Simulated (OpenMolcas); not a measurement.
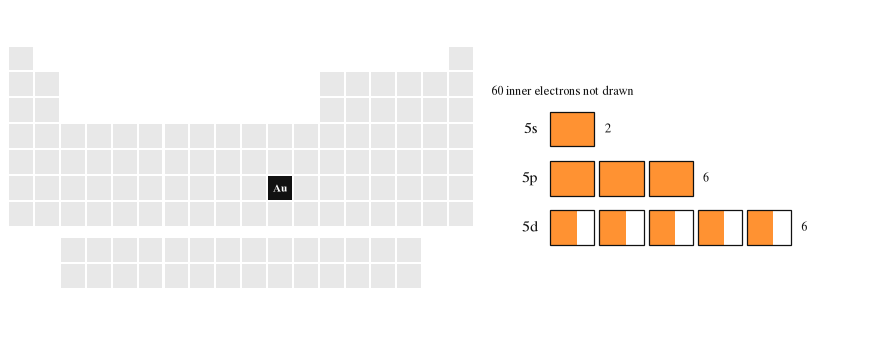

**Figure 1.** Left, the place of gold in the periodic table; right, the outer shells of the leading configuration of the lowest level: a box for each of the 2l + 1 orbitals, shaded by the share of the shell that is filled, with the electron count at the right.

Run report: Au⁵⁺, multiconfigurational calculation

System: Au⁵⁺.
Method: state-averaged SS-CASPT2, IPEA shift 0.4, sigma2 shift 0.25 hartree, closed shells 5s 5p correlated, active space 6 electrons in the shell 5d, basis ANO-R1, X2C scalar Hamiltonian, spin-orbit coupling by RASSI with atomic mean-field integrals (OpenMolcas).

**The input**
```
&GATEWAY
Coord
1

Au 0.0 0.0 0.0
Basis=ANO-R1
Group=XYZ
NoMove
AngMom=0.0 0.0 0.0
AMFI
&SEWARD
&RASSCF
FileOrb=start.orb
Symmetry=1
Spin=5
nActEl=6 0 0
Inactive=15 19
Ras2=5 0
CIRoot=5 5 1
SDav=5
CIMx=300
Iter=120 100
PrWF=0.3
OrbListing=Nothing
MaxOrb=0
Atom
>>> COPY $Project.JobIph JOB001
&RASSCF
FileOrb=start.orb
Symmetry=1
Spin=3
nActEl=6 0 0
Inactive=15 19
Ras2=5 0
CIRoot=45 45 1
SDav=45
CIMx=300
Iter=120 100
PrWF=0.3
OrbListing=Nothing
MaxOrb=0
Atom
>>> COPY $Project.JobIph JOB002
&RASSCF
FileOrb=start.orb
Symmetry=1
Spin=1
nActEl=6 0 0
Inactive=15 19
Ras2=5 0
CIRoot=50 50 1
SDav=50
CIMx=300
Iter=120 100
PrWF=0.3
OrbListing=Nothing
MaxOrb=0
Atom
>>> COPY $Project.JobIph JOB003
&RASSI
NrOfJobIphs=3 5 35 13
1 2 3 4 5
1 2 3 4 5 6 7 8 9 10 11 12 13 14 15 16 17 18 19 20 21 22 23 24 25 26 27
28 29 30 31 32 33 34 35
1 2 3 4 5 6 7 8 9 10 11 12 13
IphNames
JOB001
JOB002
JOB003
EJob
SpinOrbit
DIPRint=1.0
SOCoupling=1000.0
Subsets=2
MEES
Property=10
'ANGMOM' 1 'ANGMOM' 2 'ANGMOM' 3 'MLTPL  1' 1 'MLTPL  1' 2 'MLTPL  1' 3
'AMFI' 1 'AMFI' 2 'AMFI' 3 'MLTPL  2' 6
SOProperty=3
'ANGMOM' 1 'ANGMOM' 2 'ANGMOM' 3
>>> COPY JOB001 $Project.JobIph
&CASPT2
Multistate=5 1 2 3 4 5
Frozen=14 16
IPEA=0.4
Sig2=0.25
MaxIter=60
WThr=0.0 0.3 0.05
PrWF=0.5
NoMix
>>> COPY JOB002 $Project.JobIph
&CASPT2
Multistate=35 1 2 3 4 5 6 7 8 9 10 11 12 13 14 15 16 17 18 19 20 21 22
23 24 25 26 27 28 29 30 31 32 33 34 35
Frozen=14 16
IPEA=0.4
Sig2=0.25
MaxIter=60
WThr=0.0 0.3 0.05
PrWF=0.5
NoMix
>>> COPY JOB003 $Project.JobIph
&CASPT2
Multistate=13 1 2 3 4 5 6 7 8 9 10 11 12 13
Frozen=14 16
IPEA=0.4
Sig2=0.25
MaxIter=60
WThr=0.0 0.3 0.05
PrWF=0.5
NoMix
```

The file start.orb holds starting orbitals from an earlier step. A driver script formed the levels outside the program, from RASSI's spin-orbit matrix and the CASPT2 energies (for multi-state variants, the effective Hamiltonian), averaged over the components of each term or state. The log and the time are those of the CASPT2 step.

Command:
```bash
OMP_NUM_THREADS=1 MOLCAS_MEM=2252 MOLCAS_PROJECT=a pymolcas a.inp > a.log  # once for each step of the input, in one work folder
```

**Output (extracts)**
```
--- CASPT2 ---
Orbital specifications:
      -----------------------

      Symmetry species                           1   2
                                                ag  au
      Frozen orbitals                           14  16
      Inactive orbitals                          1   3
      Active orbitals                            5   0
      Secondary orbitals                         7  10
      Deleted orbitals                           0   0
      Number of basis functions                 27  29
Type of calculation                        MS-CASPT2
      Fock operator                              state-specific
      IPEA shift                                 0.40
      Real shift                                 0.00
      Imaginary shift                            0.00
      Sigma^2 regularizer                        0.25
      The input orbitals will be transformed to quasi-canonical
Reference energy:      -19003.0067048324
      E2 (Non-variational):      -0.1960396880
      Shift correction:           0.0000000351
      E2 (Variational):          -0.1960396529
      Total energy:          -19003.2027444853
      Residual norm:              0.0000008223
      Reference weight:           0.96556
      Contributions to the CASPT2 correlation energy
      Active & Virtual Only:         -0.0652938788
      One Inactive Excited:          -0.0938737201
      Two Inactive Excited:          -0.0368720891
Reference energy:      -19003.0067048324
      E2 (Non-variational):      -0.1959698083
      Shift correction:           0.0000000356
      E2 (Variational):          -0.1959697726
      Total energy:          -19003.2026746050
      Residual norm:              0.0000007980
      Reference weight:           0.96567
      Contributions to the CASPT2 correlation energy
      Active & Virtual Only:         -0.0652225779
      One Inactive Excited:          -0.0938750205
      Two Inactive Excited:          -0.0368722099
::    CASPT2 Root  1     Total energy: -19003.20274449
::    CASPT2 Root  2     Total energy: -19003.20267461
::    CASPT2 Root  3     Total energy: -19003.20266573
::    CASPT2 Root  4     Total energy: -19003.20275566
::    CASPT2 Root  5     Total energy: -19003.20267049
::    MS-CASPT2 Root  1     Total energy: -19003.20276091
::    MS-CASPT2 Root  2     Total energy: -19003.20275436
::    MS-CASPT2 Root  3     Total energy: -19003.20268328
::    MS-CASPT2 Root  4     Total energy: -19003.20266644
::    MS-CASPT2 Root  5     Total energy: -19003.20264598
--- CASPT2 ---
Orbital specifications:
      -----------------------

      Symmetry species                           1   2
                                                ag  au
      Frozen orbitals                           14  16
      Inactive orbitals                          1   3
      Active orbitals                            5   0
      Secondary orbitals                         7  10
      Deleted orbitals                           0   0
      Number of basis functions                 27  29
Type of calculation                        MS-CASPT2
      Fock operator                              state-specific
      IPEA shift                                 0.40
      Real shift                                 0.00
      Imaginary shift                            0.00
      Sigma^2 regularizer                        0.25
      The input orbitals will be transformed to quasi-canonical
Reference energy:      -19002.9133766823
      E2 (Non-variational):      -0.1982658167
      Shift correction:           0.0000000184
      E2 (Variational):          -0.1982657984
      Total energy:          -19003.1116424806
      Residual norm:              0.0000003061
      Reference weight:           0.96535
      Contributions to the CASPT2 correlation energy
      Active & Virtual Only:         -0.0629321188
      One Inactive Excited:          -0.1019355999
      Two Inactive Excited:          -0.0333980980
Reference energy:      -19002.9133766823
      E2 (Non-variational):      -0.1979701920
      Shift correction:           0.0000000174
      E2 (Variational):          -0.1979701746
      Total energy:          -19003.1113468569
      Residual norm:              0.0000002937
      Reference weight:           0.96548
      Contributions to the CASPT2 correlation energy
      Active & Virtual Only:         -0.0628826455
      One Inactive Excited:          -0.1018040408
      Two Inactive Excited:          -0.0332835056
::    CASPT2 Root  1     Total energy: -19003.11164248
::    CASPT2 Root  2     Total energy: -19003.11134686
::    CASPT2 Root  3     Total energy: -19003.11143620
::    CASPT2 Root  4     Total energy: -19003.11143249
::    CASPT2 Root  5     Total energy: -19003.11143719
::    CASPT2 Root  6     Total energy: -19003.11139995
::    CASPT2 Root  7     Total energy: -19003.11150988
::    CASPT2 Root  8     Total energy: -19003.11162139
::    CASPT2 Root  9     Total energy: -19003.11142164
::    CASPT2 Root 10     Total energy: -19003.11135019
::    CASPT2 Root 11     Total energy: -19003.11135194
::    CASPT2 Root 12     Total energy: -19003.10956028
::    CASPT2 Root 13     Total energy: -19003.10956148
::    CASPT2 Root 14     Total energy: -19003.10956031
::    CASPT2 Root 15     Total energy: -19003.10393794
::    CASPT2 Root 16     Total energy: -19003.10367017
::    CASPT2 Root 17     Total energy: -19003.10346451
::    CASPT2 Root 18     Total energy: -19003.10392395
::    CASPT2 Root 19     Total energy: -19003.10371974
::    CASPT2 Root 20     Total energy: -19003.10375706
::    CASPT2 Root 21     Total energy: -19003.10361923
::    CASPT2 Root 22     Total energy: -19003.09273373
::    CASPT2 Root 23     Total energy: -19003.09288420
::    CASPT2 Root 24     Total energy: -19003.09281809
::    CASPT2 Root 25     Total energy: -19003.09268593
::    CASPT2 Root 26     Total energy: -19003.09279946
::    CASPT2 Root 27     Total energy: -19003.09279274
::    CASPT2 Root 28     Total energy: -19003.09279669
::    CASPT2 Root 29     Total energy: -19003.09285876
::    CASPT2 Root 30     Total energy: -19003.09276606
--- CASPT2 ---
Orbital specifications:
      -----------------------

      Symmetry species                           1   2
                                                ag  au
      Frozen orbitals                           14  16
      Inactive orbitals                          1   3
      Active orbitals                            5   0
      Secondary orbitals                         7  10
      Deleted orbitals                           0   0
      Number of basis functions                 27  29
Type of calculation                        MS-CASPT2
      Fock operator                              state-specific
      IPEA shift                                 0.40
      Real shift                                 0.00
      Imaginary shift                            0.00
      Sigma^2 regularizer                        0.25
      The input orbitals will be transformed to quasi-canonical
Reference energy:      -19002.8668014452
      E2 (Non-variational):      -0.1996050809
      Shift correction:           0.0000000122
      E2 (Variational):          -0.1996050687
      Total energy:          -19003.0664065139
      Residual norm:              0.0000002094
      Reference weight:           0.96500
      Contributions to the CASPT2 correlation energy
      Active & Virtual Only:         -0.0620505321
      One Inactive Excited:          -0.1058166497
      Two Inactive Excited:          -0.0317378990
Reference energy:      -19002.8668014452
      E2 (Non-variational):      -0.1995314309
      Shift correction:           0.0000000133
      E2 (Variational):          -0.1995314176
      Total energy:          -19003.0663328628
      Residual norm:              0.0000002193
      Reference weight:           0.96502
      Contributions to the CASPT2 correlation energy
      Active & Virtual Only:         -0.0619614561
      One Inactive Excited:          -0.1058700836
      Two Inactive Excited:          -0.0316998912
::    CASPT2 Root  1     Total energy: -19003.06640651
::    CASPT2 Root  2     Total energy: -19003.06633286
::    CASPT2 Root  3     Total energy: -19003.06643176
::    CASPT2 Root  4     Total energy: -19003.06660092
::    CASPT2 Root  5     Total energy: -19003.06641034
::    CASPT2 Root  6     Total energy: -19003.06654022
::    CASPT2 Root  7     Total energy: -19003.06653409
::    CASPT2 Root  8     Total energy: -19003.06643414
::    CASPT2 Root  9     Total energy: -19003.06640474
::    CASPT2 Root 10     Total energy: -19003.06643492
::    CASPT2 Root 11     Total energy: -19003.06657539
::    CASPT2 Root 12     Total energy: -19003.06655660
::    CASPT2 Root 13     Total energy: -19003.06668740
::    MS-CASPT2 Root  1     Total energy: -19003.06871679
::    MS-CASPT2 Root  2     Total energy: -19003.06856463
::    MS-CASPT2 Root  3     Total energy: -19003.06809738
::    MS-CASPT2 Root  4     Total energy: -19003.06780805
::    MS-CASPT2 Root  5     Total energy: -19003.06729424
::    MS-CASPT2 Root  6     Total energy: -19003.06661569
::    MS-CASPT2 Root  7     Total energy: -19003.06648739
::    MS-CASPT2 Root  8     Total energy: -19003.06607793
::    MS-CASPT2 Root  9     Total energy: -19003.06554692
::    MS-CASPT2 Root 10     Total energy: -19003.06531155
::    MS-CASPT2 Root 11     Total energy: -19003.06523902
::    MS-CASPT2 Root 12     Total energy: -19003.06503397
::    MS-CASPT2 Root 13     Total energy: -19003.06355633
```

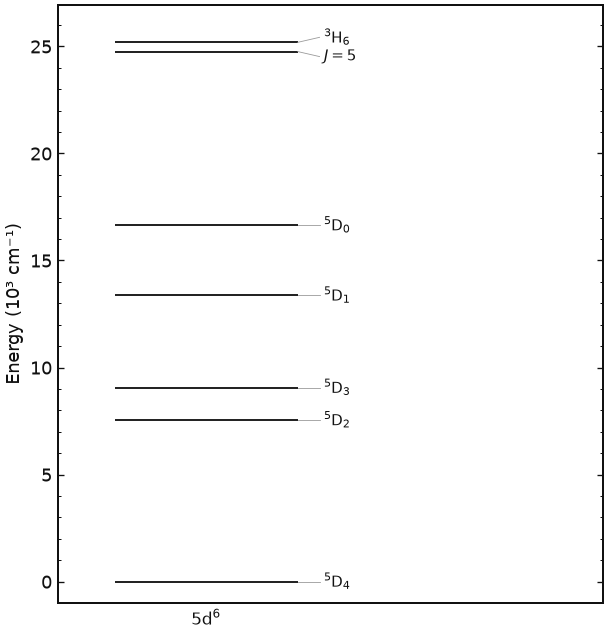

**Figure 2.** Level diagram of Au⁵⁺. The lowest level is 5d⁶ ⁵D₄. The first excited level, 5d⁶ ⁵D₂, lies at 7,540 cm⁻¹. The ground term spreads over 16,600 cm⁻¹ in the order J = 4, 2, 3, 1, 0, an irregular order. All levels drawn have even parity, so no electric dipole line joins them. The leading LS term holds 74 % of a level on average, 83 % of the ground level. The ground level has g = 1.457. Spin-orbit coupling puts the ground level 12,800 cm⁻¹ below the lowest spin-free term.

| Configuration | Level | E (cm⁻¹) |
| --- | --- | --- |
| 5d⁶ | ⁵D₄ | 0 |
| 5d⁶ | ⁵D₂ | 7,542 |
| 5d⁶ | ⁵D₃ | 9,053 |
| 5d⁶ | ⁵D₁ | 13,370 |
| 5d⁶ | ⁵D₀ | 16,650 |
| 5d⁶ | J = 5 (even, mixed) | 24,760 |
| 5d⁶ | ³H₆ | 25,190 |

**Summary**

| quantity | value |
| --- | --- |
| outcome | converged |
| lowest level | 5d⁶ ⁵D₄ |
| first excited level | 5d⁶ ⁵D₂, 7,542 cm⁻¹ |
| energy of the lowest spin-free term | −19003.20270 hartree |
| energy of the lowest spin-orbit level | −19003.26113 hartree |
| CASPT2 correlation energy | −0.1960 hartree |
| largest spread among components of a term | 103.9 cm⁻¹ |
| lowest reference weight | 0.962 |
| hardware | 1 thread of Arm Neoverse V2, 24 GiB of memory available, shared host |
| wall time | 5 s |

**Notes**

The components of ³F, which symmetry makes degenerate, are split by 104 cm⁻¹ in CASPT2, and those of 3 more by over 50 cm⁻¹. This is an artefact; the levels of such states rest on averages and are uncertain by about as much. The run is of multi-state type; this report uses its single-state energies. Caveats: small basis contracted for the neutral atom, rough for a high charge; only configurations of the active space are included; spin-free states above about 33,000 cm⁻¹ are left out of the spin-orbit step.
